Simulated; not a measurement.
**PbTe (Pm-3m): from the listed cell to zero pressure**

Aim: the volume at which the pressure of PbTe (Pm-3m) vanishes.

Computed with an electronic-structure code (DFT r²SCAN, scalar-relativistic, plane waves, PAW, unless a step's input says otherwise).

The runs add the D3(BJ) dispersion term to the functional named.

## Step 1: The structure to begin with

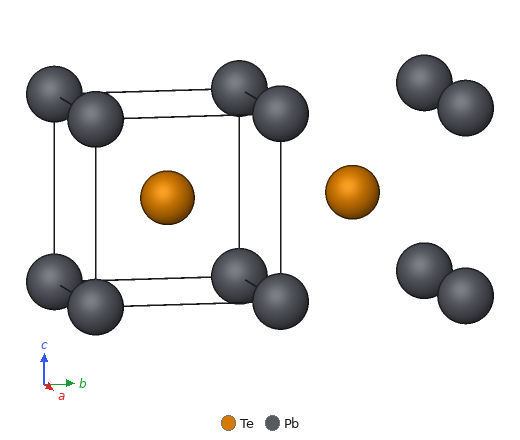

Start, viewed slightly off an axis; tellurium orange, lead dark grey. 1×2×1 cells are drawn. Atoms on the faces are drawn again on the opposite ones.

Coordinates:

```
CELL_PARAMETERS angstrom
4.00229 0.00000 0.00000
0.00000 4.00229 0.00000
0.00000 0.00000 4.00229
ATOMIC_POSITIONS crystal
Te 0.50000 0.50000 0.50000
Pb 0.00000 0.00000 0.00000
```

## Step 2: First run, at the start cell

File input.yaml:

```yaml
crystal:
  lattice:
    - [4.002287, 0.0, 0.0]
    - [0.0, 4.002287, 0.0]
    - [0.0, 0.0, 4.002287]
  atoms:
    - { symbol: Te, position: [0.5, 0.5, 0.5] }
    - { symbol: Pb, position: [0.0, 0.0, 0.0] }
basis:
  ecutwfc: 420
  ecutrho_ratio: 4
kpoints:
  mp_grid: { grid: [6, 6, 6] }
hamiltonian:
  xc: pbe
  dispersion: d3bj
scf:
  occupations: { method: gaussian, width: 0.05 }
output:
  forces: true
  stress: true
  eigenvalues: true
```

The run is started by

```sh
$ dft run input.yaml --threads 1 --pin off --max-ram 2560MiB --backend cpu --events-out ev --progress --plain --runs-dir out
```

The log of the run, shortened:

```text
Warning: RAYON_NUM_THREADS=1 ignored (pool sized by the plan → 1); use --threads N
[...]
Pseudopotentials: kind: paw
Pseudopotential: Te, paw, valence charge 16, recommended cutoff 420 eV (normal), Te.paw
Pseudopotential: Pb, paw, valence charge 14, recommended cutoff 420 eV (normal), Pb.paw
Functional definition: PBE
[...]
Crystal: 2 atoms, lattice volume = 64.110 Å³
Basis set: ecut = 420 eV, 1237 PW (Γ), exchange–correlation on 54×54×54 points (8 copies of the dense FFT grid, shifted against one another)
Bands: 19, of which v1, the nominal top of the filled ones, is band 15 counted from 1 (14 counted from 0)
Symmetry: 48 space group operations
Space group: Pm-3m (ITA 221), of the structure as read, at distance tolerance 4.0e-5 Å
k-points: 20 of 216
[...]
SCF iter   1: F=—  HF=-18887.589476 eV  |F-HF|=—  |Δ(HF+E_count)|=         —  Δρ=1.45e-3  dr2=3.12e-3  ethr=1.77e-3  ⟨swp⟩=7.0  Hψ=2002  notcnv=0
[...]
SCF iter   6: F=-18887.587415 eV  HF=-18887.587415 eV  |F-HF|=3.74e-9  |Δ(HF+E_count)|=   1.76e-8  Δρ=4.34e-6  dr2=1.04e-8  ethr=2.32e-10  ⟨swp⟩=3.7  Hψ=1803  notcnv=0
WARN: dispersion: an atom stands within reach of a switch of its C6 between two reference coordination numbers of its element: through that C6 alone, e_disp changes by 0.025 eV or more while the distances to its neighbours run over a stretch of 0.05 Å that contains this geometry (sites [...]
SCF converged after 6 iterations
Free energy (F): -18887.587415 eV
[...]
E sigma→0 (E₀):  -18887.586938 eV
Entropy (-TS):   -0.000954 eV (-0.477 meV/atom)
Fermi energy:    9.615700 eV
[...]
--- Forces (eV/Å), atoms counted from 1 ---
  atom   1  Te     0.00000000     0.00000000    -0.00000000
  atom   2  Pb    -0.00000000    -0.00000000     0.00000000
[...]
--- Stress (GPa, compression-positive) ---
       -2.007393       0.000000       0.000000
        0.000000      -2.007393       0.000000
        0.000000       0.000000      -2.007393
  P = ⅓ Tr σ = -2.0074 GPa (-20.074 kbar)
--- Band table (eV; the first three rows and the last of 20) ---
  k-point 0: bands = ["-26.7331", "-26.7331", "-26.7308", "-26.7308", "-26.7308", "-7.5127", "-7.5127", "-7.4303", "-7.4303", "-7.4303", "-2.5512", "2.8542", "8.0427", "8.0427", "8.0427", "13.6442", "13.6442", "14.8638", "14.8638"]
[...]
```

It took 1.7 s on 1 thread of Arm Neoverse V1, shared host; peak memory 0.31 GiB.

This gives: volume 32.055 Å³/atom, pressure -2.01 GPa, metallic.

## Step 3: A new volume, run 2

Edit input.yaml of step 2 so:

```diff
@@ -2,5 +2,5 @@
   lattice:
-    - [4.002287, 0.0, 0.0]
-    - [0.0, 4.002287, 0.0]
-    - [0.0, 0.0, 4.002287]
+    - [3.9843530633, 0.0, 0.0]
+    - [0.0, 3.9843530633, 0.0]
+    - [0.0, 0.0, 3.9843530633]
   atoms:
```

The run is started by

```sh
$ dft run input.yaml --threads 1 --pin off --max-ram 2560MiB --backend cpu --events-out ev --progress --plain --runs-dir out
```

The log of the run, shortened:

```text
Warning: RAYON_NUM_THREADS=1 ignored (pool sized by the plan → 1); use --threads N
[...]
Pseudopotentials: kind: paw
Pseudopotential: Te, paw, valence charge 16, recommended cutoff 420 eV (normal), Te.paw
Pseudopotential: Pb, paw, valence charge 14, recommended cutoff 420 eV (normal), Pb.paw
Functional definition: PBE
[...]
Crystal: 2 atoms, lattice volume = 63.252 Å³
Basis set: ecut = 420 eV, 1237 PW (Γ), exchange–correlation on 54×54×54 points (8 copies of the dense FFT grid, shifted against one another)
Bands: 19, of which v1, the nominal top of the filled ones, is band 15 counted from 1 (14 counted from 0)
Symmetry: 48 space group operations
Space group: Pm-3m (ITA 221), of the structure as read, at distance tolerance 4.0e-5 Å
k-points: 20 of 216
[...]
SCF iter   1: F=—  HF=-18887.599741 eV  |F-HF|=—  |Δ(HF+E_count)|=         —  Δρ=1.35e-3  dr2=2.53e-3  ethr=1.77e-3  ⟨swp⟩=7.0  Hψ=2000  notcnv=0
[...]
SCF iter   6: F=-18887.597870 eV  HF=-18887.597870 eV  |F-HF|=5.01e-9  |Δ(HF+E_count)|=   5.29e-9  Δρ=3.87e-6  dr2=8.96e-9  ethr=2.37e-10  ⟨swp⟩=4.0  Hψ=1789  notcnv=0
[...]
SCF converged after 6 iterations
Free energy (F): -18887.597870 eV
[...]
E sigma→0 (E₀):  -18887.597408 eV
Entropy (-TS):   -0.000925 eV (-0.462 meV/atom)
Fermi energy:    9.833667 eV
[...]
--- Forces (eV/Å), atoms counted from 1 ---
  atom   1  Te     0.00000000    -0.00000000     0.00000000
  atom   2  Pb    -0.00000000     0.00000000     0.00000000
[...]
--- Stress (GPa, compression-positive) ---
       -1.824630       0.000000       0.000000
       -0.000000      -1.824630       0.000000
        0.000000       0.000000      -1.824630
  P = ⅓ Tr σ = -1.8246 GPa (-18.246 kbar)
--- Band table (eV; the first three rows and the last of 20) ---
  k-point 0: bands = ["-26.5522", "-26.5522", "-26.5497", "-26.5497", "-26.5497", "-7.3129", "-7.3129", "-7.2268", "-7.2268", "-7.2268", "-2.4398", "3.0924", "8.2114", "8.2114", "8.2114", "13.8224", "13.8224", "15.1498", "15.1498"]
[...]
```

Run time: 1.7 s. Hardware: 1 thread of Arm Neoverse V1, shared host; peak memory 0.31 GiB.

Read off: volume 31.626 Å³/atom, pressure -1.82 GPa, a metal on this mesh.

## Step 4: Next volume, run 3

Edit input.yaml of step 3 so:

```diff
@@ -2,5 +2,5 @@
   lattice:
-    - [3.9843530633, 0.0, 0.0]
-    - [0.0, 3.9843530633, 0.0]
-    - [0.0, 0.0, 3.9843530633]
+    - [3.8502959125, 0.0, 0.0]
+    - [0.0, 3.8502959125, 0.0]
+    - [0.0, 0.0, 3.8502959125]
   atoms:
```

The run is started by

```sh
$ dft run input.yaml --threads 1 --pin off --max-ram 2560MiB --backend cpu --events-out ev --progress --plain --runs-dir out
```

The log of the run, shortened:

```text
Warning: RAYON_NUM_THREADS=1 ignored (pool sized by the plan → 1); use --threads N
[...]
Pseudopotentials: kind: paw
Pseudopotential: Te, paw, valence charge 16, recommended cutoff 420 eV (normal), Te.paw
Pseudopotential: Pb, paw, valence charge 14, recommended cutoff 420 eV (normal), Pb.paw
Functional definition: PBE
[...]
Crystal: 2 atoms, lattice volume = 57.080 Å³
Basis set: ecut = 420 eV, 1141 PW (Γ), exchange–correlation on 54×54×54 points (8 copies of the dense FFT grid, shifted against one another)
Bands: 19, of which v1, the nominal top of the filled ones, is band 15 counted from 1 (14 counted from 0)
Symmetry: 48 space group operations
Space group: Pm-3m (ITA 221), of the structure as read, at distance tolerance 3.9e-5 Å
k-points: 20 of 216
[...]
SCF iter   1: F=—  HF=-18887.584327 eV  |F-HF|=—  |Δ(HF+E_count)|=         —  Δρ=9.26e-4  dr2=3.63e-4  ethr=1.77e-3  ⟨swp⟩=7.0  Hψ=2022  notcnv=0
[...]
SCF iter   6: F=-18887.582928 eV  HF=-18887.582928 eV  |F-HF|=1.19e-7  |Δ(HF+E_count)|=   2.26e-8  Δρ=1.29e-5  dr2=8.10e-8  ethr=3.33e-10  ⟨swp⟩=6.2  Hψ=1780  notcnv=0
[...]
SCF converged after 6 iterations
Free energy (F): -18887.582928 eV
[...]
E sigma→0 (E₀):  -18887.582417 eV
Entropy (-TS):   -0.001023 eV (-0.511 meV/atom)
Fermi energy:    11.454852 eV
[...]
--- Forces (eV/Å), atoms counted from 1 ---
  atom   1  Te     0.00000000     0.00000000    -0.00000000
  atom   2  Pb    -0.00000000     0.00000000     0.00000000
[...]
--- Stress (GPa, compression-positive) ---
        3.172097       0.000000       0.000000
       -0.000000       3.172097       0.000000
        0.000000       0.000000       3.172097
  P = ⅓ Tr σ = 3.1721 GPa (31.721 kbar)
--- Band table (eV; the first three rows and the last of 20) ---
  k-point 0: bands = ["-25.1147", "-25.1147", "-25.1107", "-25.1107", "-25.1107", "-5.7215", "-5.7215", "-5.6014", "-5.6014", "-5.6014", "-1.5651", "5.0213", "9.5669", "9.5669", "9.5669", "15.2614", "15.2614", "17.4584", "17.4584"]
[...]
```

It took 1.5 s on 1 thread of Arm Neoverse V1, shared host; peak memory 0.3 GiB.

In short: volume 28.540 Å³/atom, pressure 3.17 GPa, no gap.

## Step 5: Next volume, run 4

Edit input.yaml of step 4 so:

```diff
@@ -2,5 +2,5 @@
   lattice:
-    - [3.8502959125, 0.0, 0.0]
-    - [0.0, 3.8502959125, 0.0]
-    - [0.0, 0.0, 3.8502959125]
+    - [3.9274180647, 0.0, 0.0]
+    - [0.0, 3.9274180647, 0.0]
+    - [0.0, 0.0, 3.9274180647]
   atoms:
```

The run is started by

```sh
$ dft run input.yaml --threads 1 --pin off --max-ram 2560MiB --backend cpu --events-out ev --progress --plain --runs-dir out
```

The log of the run, shortened:

```text
Warning: RAYON_NUM_THREADS=1 ignored (pool sized by the plan → 1); use --threads N
[...]
Pseudopotentials: kind: paw
Pseudopotential: Te, paw, valence charge 16, recommended cutoff 420 eV (normal), Te.paw
Pseudopotential: Pb, paw, valence charge 14, recommended cutoff 420 eV (normal), Pb.paw
Functional definition: PBE
[...]
Crystal: 2 atoms, lattice volume = 60.579 Å³
Basis set: ecut = 420 eV, 1213 PW (Γ), exchange–correlation on 54×54×54 points (8 copies of the dense FFT grid, shifted against one another)
Bands: 19, of which v1, the nominal top of the filled ones, is band 15 counted from 1 (14 counted from 0)
Symmetry: 48 space group operations
Space group: Pm-3m (ITA 221), of the structure as read, at distance tolerance 3.9e-5 Å
k-points: 20 of 216
[...]
SCF iter   1: F=—  HF=-18887.616424 eV  |F-HF|=—  |Δ(HF+E_count)|=         —  Δρ=1.01e-3  dr2=9.09e-4  ethr=1.77e-3  ⟨swp⟩=7.0  Hψ=1993  notcnv=0
[...]
SCF iter   6: F=-18887.614780 eV  HF=-18887.614780 eV  |F-HF|=2.19e-8  |Δ(HF+E_count)|=   2.07e-8  Δρ=5.68e-6  dr2=2.00e-8  ethr=3.33e-10  ⟨swp⟩=5.4  Hψ=1689  notcnv=0
[...]
SCF converged after 6 iterations
Free energy (F): -18887.614780 eV
[...]
E sigma→0 (E₀):  -18887.614195 eV
Entropy (-TS):   -0.001170 eV (-0.585 meV/atom)
Fermi energy:    10.541947 eV
[...]
--- Forces (eV/Å), atoms counted from 1 ---
  atom   1  Te     0.00000000    -0.00000000     0.00000000
  atom   2  Pb    -0.00000000     0.00000000     0.00000000
[...]
--- Stress (GPa, compression-positive) ---
       -0.060684       0.000000       0.000000
       -0.000000      -0.060684       0.000000
        0.000000       0.000000      -0.060684
  P = ⅓ Tr σ = -0.0607 GPa (-0.607 kbar)
--- Band table (eV; the first three rows and the last of 20) ---
  k-point 0: bands = ["-25.9550", "-25.9550", "-25.9520", "-25.9520", "-25.9520", "-6.6620", "-6.6620", "-6.5629", "-6.5629", "-6.5629", "-2.0765", "3.8785", "8.7676", "8.7676", "8.7676", "14.4103", "14.4103", "16.0920", "16.0920"]
[...]
```

It took 1.6 s on 1 thread of Arm Neoverse V1, shared host; peak memory 0.31 GiB.

Result: volume 30.289 Å³/atom, pressure -0.06 GPa, a metal on this mesh.

## Step 6: Another level, run 5

Edit input.yaml of step 5 so:

```diff
@@ -9,8 +9,8 @@
 basis:
-  ecutwfc: 420
+  ecutwfc: 500
   ecutrho_ratio: 4
 kpoints:
-  mp_grid: { grid: [6, 6, 6] }
+  mp_grid: { grid: [8, 8, 8] }
 hamiltonian:
-  xc: pbe
+  xc: r2scan
   dispersion: d3bj
```

The run is started by

```sh
$ dft run input.yaml --threads 1 --pin off --max-ram 2560MiB --backend cpu --events-out ev --progress --plain --runs-dir out
```

The log of the run, shortened:

```text
Warning: the engine holds no damping parameters fitted to this dispersion correction and functional, so the run takes those fitted to r2scan beside the three-body term, which d3bj leaves out (hamiltonian.dispersion, under Limitations)
Warning: RAYON_NUM_THREADS=1 ignored (pool sized by the plan → 1); use --threads N
[...]
Pseudopotentials: kind: paw
Pseudopotential: Te, paw, valence charge 16, recommended cutoff 500 eV (meta_gga), Te.paw
Pseudopotential: Pb, paw, valence charge 14, recommended cutoff 500 eV (meta_gga), Pb.paw
Functional definition: r2SCAN
[...]
Crystal: 2 atoms, lattice volume = 60.579 Å³
Basis set: ecut = 500 eV, 1551 PW (Γ), exchange–correlation on 120×120×120 points (64 copies of the dense FFT grid, shifted against one another)
Bands: 19, of which v1, the nominal top of the filled ones, is band 15 counted from 1 (14 counted from 0)
Symmetry: 48 space group operations
Space group: Pm-3m (ITA 221), of the structure as read, at distance tolerance 3.9e-5 Å
k-points: 35 of 512
[...]
SCF iter   1: F=—  HF=-18916.528234 eV  |F-HF|=—  |Δ(HF+E_count)|=         —  Δρ=5.62e-3  dr2=2.53e-2  dr2_τ=1.35e-3  ethr=1.77e-3  ⟨swp⟩=6.9  Hψ=3585  notcnv=0
[...]
SCF iter   6: F=-18916.535007 eV  HF=-18916.535007 eV  |F-HF|=3.19e-9  |Δ(HF+E_count)|=   4.20e-8  Δρ=6.48e-6  dr2=4.12e-8  dr2_τ=6.47e-10  ethr=3.33e-10  ⟨swp⟩=7.1  Hψ=3483  notcnv=0
[...]
SCF converged after 6 iterations
Free energy (F): -18916.535007 eV
[...]
E sigma→0 (E₀):  -18916.533784 eV
Entropy (-TS):   -0.002448 eV (-1.224 meV/atom)
Fermi energy:    10.368760 eV
[...]
--- Forces (eV/Å), atoms counted from 1 ---
  atom   1  Te     0.00000000    -0.00000000     0.00000000
  atom   2  Pb    -0.00000000     0.00000000     0.00000000
[...]
--- Stress (GPa, compression-positive) ---
        1.232268      -0.000000       0.000000
       -0.000000       1.232268       0.000000
        0.000000      -0.000000       1.232268
  P = ⅓ Tr σ = 1.2323 GPa (12.323 kbar)
--- Band table (eV; the first three rows and the last of 35) ---
  k-point 0: bands = ["-26.7649", "-26.7649", "-26.7631", "-26.7631", "-26.7631", "-7.5498", "-7.5498", "-7.4473", "-7.4473", "-7.4473", "-2.6389", "3.6644", "8.5596", "8.5596", "8.5596", "14.7701", "14.7701", "16.2939", "16.2939"]
[...]
```

Run time: 5.9 s. Hardware: 1 thread of Arm Neoverse V1, shared host; peak memory 0.46 GiB.

Read off: volume 30.289 Å³/atom, pressure 1.23 GPa, no gap.

## Step 7: A new volume, run 6

Edit input.yaml of step 6 so:

```diff
@@ -2,5 +2,5 @@
   lattice:
-    - [3.9274180647, 0.0, 0.0]
-    - [0.0, 3.9274180647, 0.0]
-    - [0.0, 0.0, 3.9274180647]
+    - [3.9381434862, 0.0, 0.0]
+    - [0.0, 3.9381434862, 0.0]
+    - [0.0, 0.0, 3.9381434862]
   atoms:
```

The run is started by

```sh
$ dft run input.yaml --threads 1 --pin off --max-ram 2560MiB --backend cpu --events-out ev --progress --plain --runs-dir out
```

The log of the run, shortened:

```text
Warning: the engine holds no damping parameters fitted to this dispersion correction and functional, so the run takes those fitted to r2scan beside the three-body term, which d3bj leaves out (hamiltonian.dispersion, under Limitations)
Warning: RAYON_NUM_THREADS=1 ignored (pool sized by the plan → 1); use --threads N
[...]
Pseudopotentials: kind: paw
Pseudopotential: Te, paw, valence charge 16, recommended cutoff 500 eV (meta_gga), Te.paw
Pseudopotential: Pb, paw, valence charge 14, recommended cutoff 500 eV (meta_gga), Pb.paw
Functional definition: r2SCAN
[...]
Crystal: 2 atoms, lattice volume = 61.077 Å³
Basis set: ecut = 500 eV, 1551 PW (Γ), exchange–correlation on 120×120×120 points (64 copies of the dense FFT grid, shifted against one another)
Bands: 19, of which v1, the nominal top of the filled ones, is band 15 counted from 1 (14 counted from 0)
Symmetry: 48 space group operations
Space group: Pm-3m (ITA 221), of the structure as read, at distance tolerance 3.9e-5 Å
k-points: 35 of 512
[...]
SCF iter   1: F=—  HF=-18916.532224 eV  |F-HF|=—  |Δ(HF+E_count)|=         —  Δρ=5.56e-3  dr2=2.47e-2  dr2_τ=1.36e-3  ethr=1.77e-3  ⟨swp⟩=6.9  Hψ=3560  notcnv=0
[...]
SCF iter   7: F=-18916.538187 eV  HF=-18916.538187 eV  |F-HF|=6.09e-9  |Δ(HF+E_count)|=   2.76e-7  Δρ=5.11e-6  dr2=1.26e-8  dr2_τ=4.30e-10  ethr=3.33e-10  ⟨swp⟩=7.1  Hψ=3287  notcnv=0
[...]
SCF converged after 7 iterations
Free energy (F): -18916.538187 eV
[...]
E sigma→0 (E₀):  -18916.536982 eV
Entropy (-TS):   -0.002410 eV (-1.205 meV/atom)
Fermi energy:    10.234463 eV
[...]
--- Forces (eV/Å), atoms counted from 1 ---
  atom   1  Te     0.00000000     0.00000000     0.00000000
  atom   2  Pb    -0.00000000     0.00000000    -0.00000000
[...]
--- Stress (GPa, compression-positive) ---
        0.816318       0.000000       0.000000
       -0.000000       0.816318       0.000000
        0.000000       0.000000       0.816318
  P = ⅓ Tr σ = 0.8163 GPa (8.163 kbar)
--- Band table (eV; the first three rows and the last of 35) ---
  k-point 0: bands = ["-26.8797", "-26.8797", "-26.8781", "-26.8781", "-26.8781", "-7.6747", "-7.6747", "-7.5748", "-7.5748", "-7.5748", "-2.7062", "3.5097", "8.4535", "8.4535", "8.4535", "14.6557", "14.6557", "16.1092", "16.1092"]
[...]
```

It took 6.2 s on 1 thread of Arm Neoverse V1, shared host; peak memory 0.46 GiB.

Read off: volume 30.538 Å³/atom, pressure 0.82 GPa, a metal on this mesh.

## Step 8: Next volume, run 7

Edit input.yaml of step 7 so:

```diff
@@ -2,5 +2,5 @@
   lattice:
-    - [3.9381434862, 0.0, 0.0]
-    - [0.0, 3.9381434862, 0.0]
-    - [0.0, 0.0, 3.9381434862]
+    - [3.9605085169, 0.0, 0.0]
+    - [0.0, 3.9605085169, 0.0]
+    - [0.0, 0.0, 3.9605085169]
   atoms:
```

The run is started by

```sh
$ dft run input.yaml --threads 1 --pin off --max-ram 2560MiB --backend cpu --events-out ev --progress --plain --runs-dir out
```

The log of the run, shortened:

```text
Warning: the engine holds no damping parameters fitted to this dispersion correction and functional, so the run takes those fitted to r2scan beside the three-body term, which d3bj leaves out (hamiltonian.dispersion, under Limitations)
Warning: RAYON_NUM_THREADS=1 ignored (pool sized by the plan → 1); use --threads N
[...]
Pseudopotentials: kind: paw
Pseudopotential: Te, paw, valence charge 16, recommended cutoff 500 eV (meta_gga), Te.paw
Pseudopotential: Pb, paw, valence charge 14, recommended cutoff 500 eV (meta_gga), Pb.paw
Functional definition: r2SCAN
[...]
Crystal: 2 atoms, lattice volume = 62.123 Å³
Basis set: ecut = 500 eV, 1575 PW (Γ), exchange–correlation on 120×120×120 points (64 copies of the dense FFT grid, shifted against one another)
Bands: 19, of which v1, the nominal top of the filled ones, is band 15 counted from 1 (14 counted from 0)
Symmetry: 48 space group operations
Space group: Pm-3m (ITA 221), of the structure as read, at distance tolerance 4.0e-5 Å
k-points: 35 of 512
[...]
SCF iter   1: F=—  HF=-18916.536142 eV  |F-HF|=—  |Δ(HF+E_count)|=         —  Δρ=5.43e-3  dr2=2.37e-2  dr2_τ=1.38e-3  ethr=1.77e-3  ⟨swp⟩=6.8  Hψ=3552  notcnv=0
[...]
SCF iter   7: F=-18916.540810 eV  HF=-18916.540810 eV  |F-HF|=5.01e-9  |Δ(HF+E_count)|=   2.68e-7  Δρ=5.49e-6  dr2=1.43e-8  dr2_τ=5.37e-10  ethr=3.33e-10  ⟨swp⟩=7.1  Hψ=3298  notcnv=0
[...]
SCF converged after 7 iterations
Free energy (F): -18916.540810 eV
[...]
E sigma→0 (E₀):  -18916.539734 eV
Entropy (-TS):   -0.002152 eV (-1.076 meV/atom)
Fermi energy:    9.960413 eV
[...]
--- Forces (eV/Å), atoms counted from 1 ---
  atom   1  Te     0.00000000     0.00000000    -0.00000000
  atom   2  Pb    -0.00000000     0.00000000     0.00000000
[...]
--- Stress (GPa, compression-positive) ---
        0.000643      -0.000000       0.000000
        0.000000       0.000643      -0.000000
        0.000000      -0.000000       0.000643
  P = ⅓ Tr σ = 0.0006 GPa (0.006 kbar)
--- Band table (eV; the first three rows and the last of 35) ---
  k-point 0: bands = ["-27.1158", "-27.1158", "-27.1144", "-27.1144", "-27.1144", "-7.9322", "-7.9322", "-7.8374", "-7.8374", "-7.8374", "-2.8449", "3.1925", "8.2358", "8.2358", "8.2358", "14.4210", "14.4210", "15.7304", "15.7304"]
[...]
```

It took 6.3 s on 1 thread of Arm Neoverse V1, shared host; peak memory 0.46 GiB.

Result: volume 31.062 Å³/atom, pressure 0.00 GPa, no gap.

## Step 9: The runs together

| run | functional | volume (Å³/atom) | pressure (GPa) | energy from the first of its functional (meV/atom) | k mesh |
| --- | --- | --- | --- | --- | --- |
| 1 | PBE | 32.055 | -2.01 | 0.0 | 6×6×6 |
| 2 | PBE | 31.626 | -1.82 | -5.2 | 6×6×6 |
| 3 | PBE | 28.540 | 3.17 | 2.3 | 6×6×6 |
| 4 | PBE | 30.289 | -0.06 | -13.6 | 6×6×6 |
| 5 | r2SCAN | 30.289 | 1.23 | 0.0 | 8×8×8 |
| 6 | r2SCAN | 30.538 | 0.82 | -1.6 | 8×8×8 |
| 7 | r2SCAN | 31.062 | 0.00 | -3.0 | 8×8×8 |

The functional changes along the chain: a cheaper one finds the volume first.

## Step 10: Outcome

```
         quantity                                                                      value
           volume                                                             31.062 Å³/atom
         pressure                                                                   0.00 GPa
conventional cell  a = 3.961 Å, b = 3.961 Å, c = 3.961 Å, α = 90.00°, β = 90.00°, γ = 90.00°
  gap on the mesh                                                               none (metal)
```

**Reading.** The volume went from 32.05 to 31.06 Å³/atom (-3.1 %), where 0.00 GPa is left. Spin–orbit coupling is left out, though the cell holds Pb; in elements this heavy it can shift levels and gaps by tenths of an eV.
